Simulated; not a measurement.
# Ta interstitial in LiTaO₃: how the atoms around it move

A Ta interstitial in LiTaO₃, a crystal with space group R3c: charge state +2, in a supercell of 81 atoms whose total spin moment was set to 1 μB. The atoms were relaxed with PBEsol.

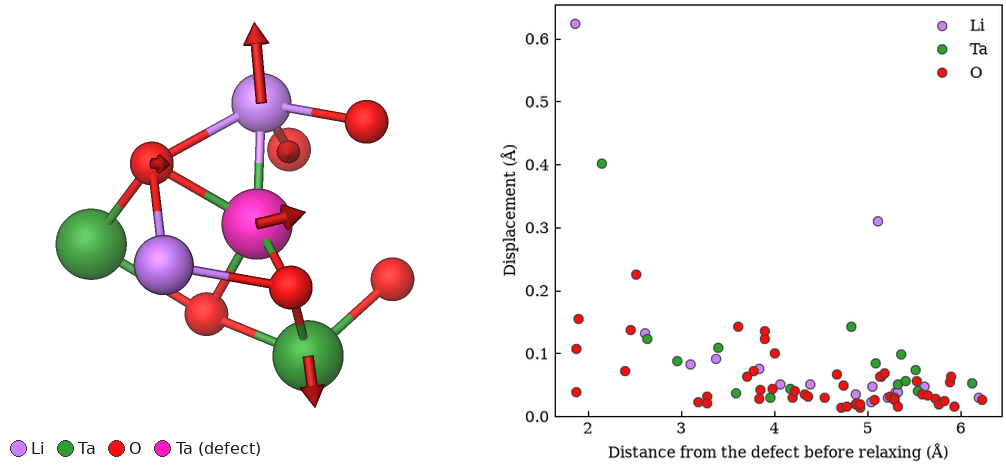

Left: the surroundings of the defect before relaxing, with arrows 2 times as long as the displacements. Right: how far each other atom moves.

The nearest neighbours of the Ta atom are one Li and three O. Their distance from it grows from 1.87 to 2.15 Å on average. Three O from farther out come as near as that, 2.06–2.10 Å away. Ta itself leaves the site's centre by 0.40 Å. The largest displacement of another atom is 0.62 Å; beyond 5.1 Å, half the shortest distance between a defect and its periodic image, no atom moves by more than 0.10 Å.

Cost of the run (relaxation of atoms, PBEsol, spin-polarised, Li16Ta17O48, 81 atoms, charge +2, k-mesh 1×1×1, cutoff 420 eV): 4.2 min of wall time on 4 threads of Arm Neoverse V2, shared host.
